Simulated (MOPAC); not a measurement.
**C4H8O (2-butanone): PM6**

Aim: the adiabatic ionisation energy of C4H8O (2-butanone) at PM6, from 2 runs. 

Program for the calculation: MOPAC 23.2.5.

4 further runs of the same task are left out: 4 set aside as unsound or not needed.

**What was measured.**

CRC Handbook of Chemistry and Physics quotes, for the gas at 298.15 K: heat of formation -57 kcal/mol.

The results are compared with them further down.

## (1) The molecule

C4H8O has 13 atoms, charge 0, and is taken as a singlet. SMILES: `CCC(C)=O`. All atoms were displaced at random from a relaxed shape. The run starts from this shape.

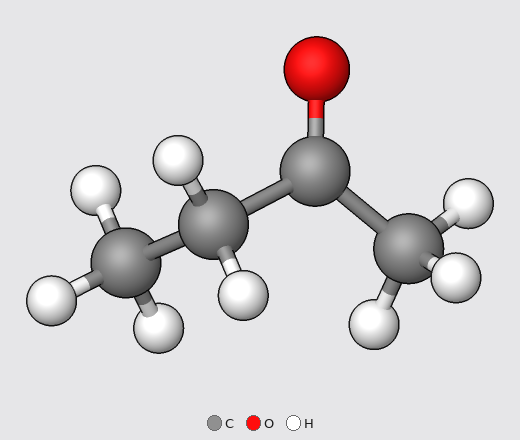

The structure, seen from a chosen angle (carbon grey, oxygen red, hydrogen white).

## (2) A geometry optimisation at PM6

input.mop reads:

```
GRADIENTS GNORM=0.02 BONDS DISP CYCLES=300 PM6 AUX(PRECISION=6) T=10M THREADS=1
job C4H8O

C     -1.140153 1     1.116748 1    -0.439526 1
C      0.099548 1     0.880911 1     0.404459 1
C      0.910548 1    -0.266773 1    -0.206021 1
C      0.584177 1    -1.644914 1     0.240421 1
O      1.784363 1    -0.025093 1    -1.012194 1
H     -1.736097 1     1.944738 1    -0.024934 1
H     -0.864275 1     1.386204 1    -1.462564 1
H     -1.804740 1     0.250807 1    -0.466147 1
H     -0.164185 1     0.620696 1     1.419469 1
H      0.730998 1     1.762398 1     0.420078 1
H     -0.496854 1    -1.802182 1     0.226954 1
H      0.914628 1    -1.791758 1     1.275295 1
H      1.094787 1    -2.389212 1    -0.407348 1
```

The run is started by

```console
$ mopac input.mop
```

input.out:

```text
MOPAC v23.2.5
PM6 CALCULATION RESULTS
[...]
 *  GNORM      - EXIT WHEN GRADIENT NORM DROPS BELOW 0.020
[...]
           Empirical Formula: C4 H8 O  =    13 atoms
      MOLECULAR POINT GROUP   :   C1
[...]
 CYCLE:     1 TIME:   0.000 TIME LEFT: 10.00M  GRAD.:    44.714 HEAT: -56.42386
[...]
 CYCLE:    73 TIME:   0.008 TIME LEFT: 10.00M  GRAD.:     0.071 HEAT: -57.61994
[...]
     SCF FIELD WAS ACHIEVED
[...]
                              SUM =        -57.61994 KCAL/MOL = FINAL HEAT OF FORMATION
          TOTAL ENERGY            =       -890.70738 EV
          ELECTRONIC ENERGY       =      -3253.82766 EV
          CORE-CORE REPULSION     =       2363.12027 EV
          COSMO AREA              =        119.66 SQUARE ANGSTROMS
          COSMO VOLUME            =        106.56 CUBIC ANGSTROMS
          GRADIENT NORM           =          0.07149          =       0.01983 PER ATOM
          IONIZATION POTENTIAL    =         10.084640 EV
          HOMO LUMO ENERGIES (EV) =        -10.085  0.725
          NO. OF FILLED LEVELS    =         15
          MOLECULAR WEIGHT        =         72.1066         POINT GROUP:  C1
[...]
                             CARTESIAN COORDINATES
   1    C       -1.170845849     1.084443309    -0.410682711
   2    C        0.119985909     0.895486054     0.377575994
   3    C        0.938556518    -0.241404948    -0.209649391
   4    C        0.544177050    -1.630426987     0.206864043
   5    O        1.863751103    -0.036084571    -0.961627111
   6    H       -1.745068463     1.935256073    -0.022752529
   7    H       -0.966676029     1.287736761    -1.471015035
   8    H       -1.818082691     0.201326343    -0.359471466
   9    H       -0.099886345     0.710069870     1.446006748
  10    H        0.721659674     1.829361243     0.345795746
  11    H       -0.539135495    -1.790206215     0.154331486
  12    H        0.856232894    -1.837662532     1.238965737
  13    H        1.025715169    -2.386776465    -0.430927474
[...]
              NET ATOMIC CHARGES AND DIPOLE CONTRIBUTIONS
  ATOM NO.   TYPE          CHARGE      No. of ELECS.   s-Pop       p-Pop
    1          C          -0.421711        4.4217     1.07712     3.34459
    2          C          -0.408435        4.4084     1.10392     3.30452
    3          C           0.598694        3.4013     1.10617     2.29514
    4          C          -0.641727        4.6417     1.10491     3.53682
    5          O          -0.492997        6.4930     1.85076     4.64223
    6          H           0.152120        0.8479     0.84788
    7          H           0.157226        0.8428     0.84277
    8          H           0.145691        0.8543     0.85431
    9          H           0.161930        0.8381     0.83807
   10          H           0.174841        0.8252     0.82516
   11          H           0.187617        0.8124     0.81238
   12          H           0.190673        0.8093     0.80933
[...]
 DIPOLE           X         Y         Z       TOTAL
 POINT-CHG.    -2.740    -0.465     2.032     3.443
 HYBRID         0.021    -0.088     0.014     0.091
 SUM           -2.719    -0.553     2.046     3.448
[...]
 * JOB ENDED NORMALLY *
[...]
```

Run time: 0.22 s. Hardware: 1 thread of Arm Neoverse N1, shared host.

Step by step:

```csv
step,energy from the first frame kept (eV),largest force (eV/Å)
0,0.0000,1.0720
3,-0.0426,0.3531
6,-0.0491,0.1860
9,-0.0504,0.1122
12,-0.0507,0.0375
15,-0.0508,0.0117
18,-0.0509,0.0100
21,-0.0509,0.0079
24,-0.0510,0.0069
27,-0.0510,0.0144
30,-0.0511,0.0106
33,-0.0514,0.0285
36,-0.0515,0.0191
39,-0.0517,0.0158
42,-0.0517,0.0031
45,-0.0518,0.0025
48,-0.0517,0.0144
51,-0.0518,0.0331
54,-0.0519,0.0048
57,-0.0519,0.0012
60,-0.0519,0.0048
63,-0.0519,0.0019
66,-0.0519,0.0012
69,-0.0519,0.0011
72,-0.0519,0.0013
```

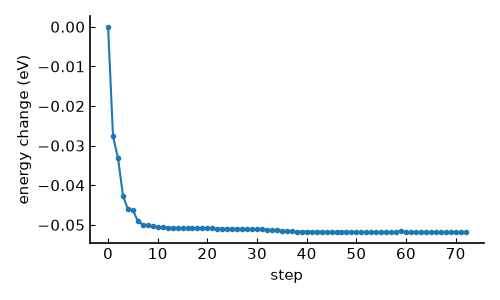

Energy along the run.

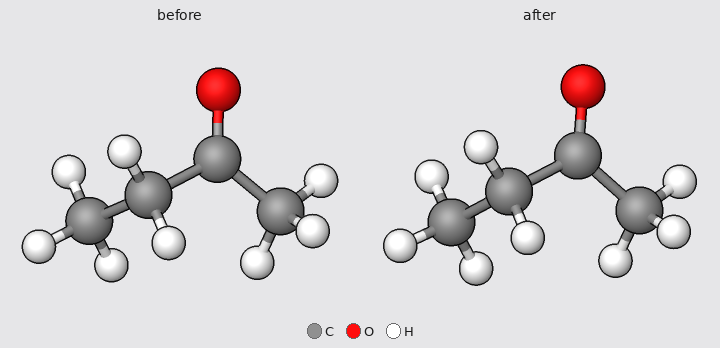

Before and after, at one scale.

After the run. Bond lengths: C1–C2 1.524 Å, C2–C3 1.519 Å, C3–C4 1.503 Å, C3–O5 1.210 Å, C1–H6 1.097 Å, C1–H7 1.099 Å, C1–H8 1.096 Å, C2–H9 1.106 Å, C2–H10 1.111 Å, C4–H11 1.096 Å, C4–H12 1.098 Å, C4–H13 1.100 Å. Some angles: C1–C2–C3 110.4°, C2–C3–C4 116.3°, C2–C3–O5 121.7°, C4–C3–O5 122.0°, C1–C2–H9 110.6°, C1–C2–H10 109.8°, C3–C2–H9 110.8°, C3–C2–H10 109.0°, C2–C1–H6 110.9°, C2–C1–H7 111.4°.

## (3) The doublet cation: a geometry optimisation at PM6

run.mop reads:

```
PM6 DOUBLET UHF GNORM=0.05 CYCLES=300 CHARGE=1 DISP AUX(PRECISION=6) T=10M THREADS=1
C4H8O

C     -1.170846 1     1.084443 1    -0.410683 1
C      0.119986 1     0.895486 1     0.377576 1
C      0.938557 1    -0.241405 1    -0.209649 1
C      0.544177 1    -1.630427 1     0.206864 1
O      1.863751 1    -0.036085 1    -0.961627 1
H     -1.745068 1     1.935256 1    -0.022753 1
H     -0.966676 1     1.287737 1    -1.471015 1
H     -1.818083 1     0.201326 1    -0.359471 1
H     -0.099886 1     0.710070 1     1.446007 1
H      0.721660 1     1.829361 1     0.345796 1
H     -0.539135 1    -1.790206 1     0.154331 1
H      0.856233 1    -1.837663 1     1.238966 1
H      1.025715 1    -2.386776 1    -0.430927 1
```

The run is started by

```console
$ mopac run.mop
```

run.out (excerpt; [...] marks lines left out):

```text
MOPAC v23.2.5
PM6 CALCULATION RESULTS
[...]
 *  GNORM      - EXIT WHEN GRADIENT NORM DROPS BELOW 0.050
[...]
           Empirical Formula: C4 H8 O  =    13 atoms
      MOLECULAR POINT GROUP   :   C1
[...]
 CYCLE:     1 TIME:   0.008 TIME LEFT: 10.00M  GRAD.:    60.431 HEAT:  161.5026
[...]
 CYCLE:    95 TIME:   0.008 TIME LEFT:  9.99M  GRAD.:     0.044 HEAT:  159.8126
[...]
     SCF FIELD WAS ACHIEVED
[...]
                              SUM =        159.81265 KCAL/MOL = FINAL HEAT OF FORMATION
          TOTAL ENERGY            =       -881.27861 EV
          ELECTRONIC ENERGY       =      -3235.43160 EV
          CORE-CORE REPULSION     =       2354.15298 EV
          COSMO AREA              =        119.72 SQUARE ANGSTROMS
          COSMO VOLUME            =        106.68 CUBIC ANGSTROMS
          GRADIENT NORM           =          0.04359          =       0.01209 PER ATOM
          IONIZATION POTENTIAL    =         17.326599 EV
          ALPHA SOMO LUMO (EV)    =        -17.343 -6.396
          BETA  SOMO LUMO (EV)    =        -17.327 -8.727
          NO. OF ALPHA ELECTRONS  =         15
          NO. OF BETA  ELECTRONS  =         14
          MOLECULAR WEIGHT        =         72.1066         POINT GROUP:  C1
[...]
                             CARTESIAN COORDINATES
[...]
              NET ATOMIC CHARGES AND DIPOLE CONTRIBUTIONS
  ATOM NO.   TYPE          CHARGE      No. of ELECS.   s-Pop       p-Pop
    1          C          -0.478346        4.4783     1.08388     3.39447
    2          C          -0.241677        4.2417     1.11788     3.12380
    3          C           0.388741        3.6113     1.17491     2.43635
    4          C          -0.545664        4.5457     1.10006     3.44561
    5          O           0.139301        5.8607     1.88947     3.97123
    6          H           0.216712        0.7833     0.78329
    7          H           0.188820        0.8112     0.81118
    8          H           0.183934        0.8161     0.81607
    9          H           0.210840        0.7892     0.78916
   10          H           0.201766        0.7982     0.79823
   11          H           0.247051        0.7529     0.75295
   12          H           0.251493        0.7485     0.74851
[...]
                    (S**2)  =    0.794407
[...]
 * JOB ENDED NORMALLY *
[...]
```

It took 0.39 s on 1 thread of Arm Neoverse N1, shared host.

Step by step:

```csv
step,energy from the first frame kept (eV),largest force (eV/Å)
0,0.0000,1.6456
4,-0.0620,0.2701
8,-0.0699,0.0892
12,-0.0723,0.0365
16,-0.0729,0.0237
20,-0.0731,0.0089
24,-0.0731,0.0067
28,-0.0731,0.0040
32,-0.0731,0.0063
36,-0.0732,0.0038
40,-0.0732,0.0032
44,-0.0732,0.0052
48,-0.0732,0.0244
52,-0.0732,0.0031
56,-0.0731,0.0152
60,-0.0732,0.0043
64,-0.0732,0.0013
68,-0.0733,0.0020
72,-0.0733,0.0070
76,-0.0733,0.0032
80,-0.0733,0.0019
84,-0.0733,0.0017
88,-0.0733,0.0201
92,-0.0733,0.0013
94,-0.0733,0.0011
```

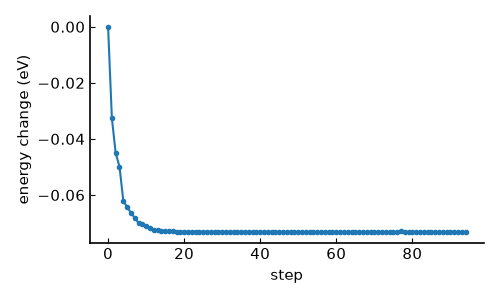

Energy along the run.

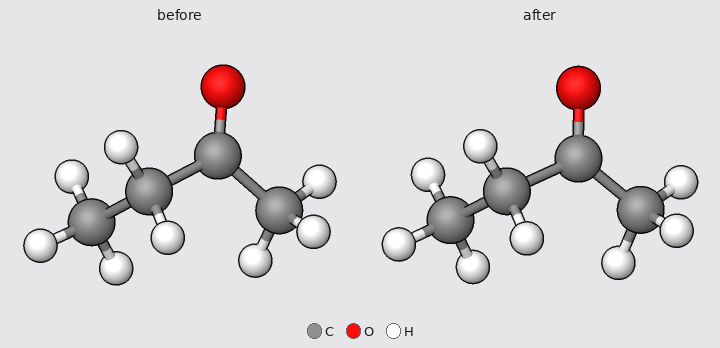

Before and after, at one scale.

After the run. Bond lengths: C1–C2 1.511 Å, C2–C3 1.547 Å, C3–C4 1.474 Å, C3–O5 1.232 Å, C1–H6 1.112 Å, C1–H7 1.101 Å, C1–H8 1.100 Å, C2–H9 1.119 Å, C2–H10 1.117 Å, C4–H11 1.114 Å, C4–H12 1.116 Å, C4–H13 1.111 Å. Some angles: C1–C2–C3 108.8°, C2–C3–C4 120.9°, C2–C3–O5 115.1°, C4–C3–O5 124.0°, C1–C2–H9 112.0°, C1–C2–H10 111.3°, C3–C2–H9 107.7°, C3–C2–H10 110.3°, C2–C1–H6 109.8°, C2–C1–H7 113.9°.

## (4) Summary of results

Level: PM6.

| quantity | value |
| --- | --- |
| run 1, PM6: total energy at the end | -32.73289 Eh |
| run 1, PM6: dipole moment | 3.45 D |
| run 1, PM6: HOMO energy | -10.09 eV |
| run 1, PM6: LUMO energy | 0.72 eV |
| run 1, PM6: HOMO–LUMO gap | 10.81 eV |
| run 1, PM6: heat of formation | -57.6 kcal/mol |
| doublet cation: total energy at the end | -32.38639 Eh |
| doublet cation: HOMO energy (over α and β) | -17.33 eV |
| doublet cation: LUMO energy (over α and β) | -8.73 eV |
| doublet cation: heat of formation | 159.8 kcal/mol |
| doublet cation: ⟨S²⟩ | 0.794 |
| adiabatic ionisation energy (to the doublet cation, no zero-point term) | 9.429 eV |

**Reading.** The adiabatic ionisation energy (to the doublet cation, no zero-point term) is 9.43 eV (910 kJ/mol). The optimisation (run 1, PM6) took 72 steps and changed the energy by -0.052 eV. The measured heat of formation at 298 K is -57.0 kcal/mol (CRC Handbook of Chemistry and Physics); the method is off by -0.6 kcal/mol. The optimisation (doublet cation) took 94 steps and changed the energy by -0.073 eV.
